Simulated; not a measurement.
# The crystal structure of CsSi

CsSi (space group I4₁/acd, No. 142), with a = 11.177 Å and c = 18.178 Å. This is the relaxed structure, by PBEsol.

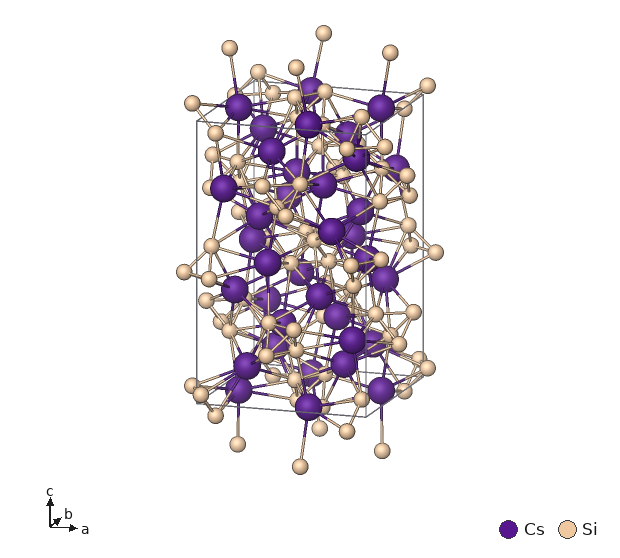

Thin lines mark the conventional cell. Atoms beyond the cell are drawn where they complete the neighbours of those inside.

Of the 32 Cs atoms in the cell, 16 have eight Si neighbours, six at 3.67–3.75 Å and two at 3.94 Å. The other 16 have six Si neighbours, four at 3.72–3.77 Å and two at 3.87 Å. Each Si is bound to seven Cs and three Si. Taken together, the bonds run through the whole crystal in three dimensions.

With 32 formula units in a cell of 2270.9 Å³ the density is 3.77 g/cm³. The structure is taken as given: this run doesn't tell whether it is the form that the compound takes at room conditions.

Run time: 3.2 min on 4 threads of Arm Neoverse V2, shared host (cell relaxation, PBEsol, CsSi, 32 atoms, k-mesh 4×4×4, cutoff 420 eV).
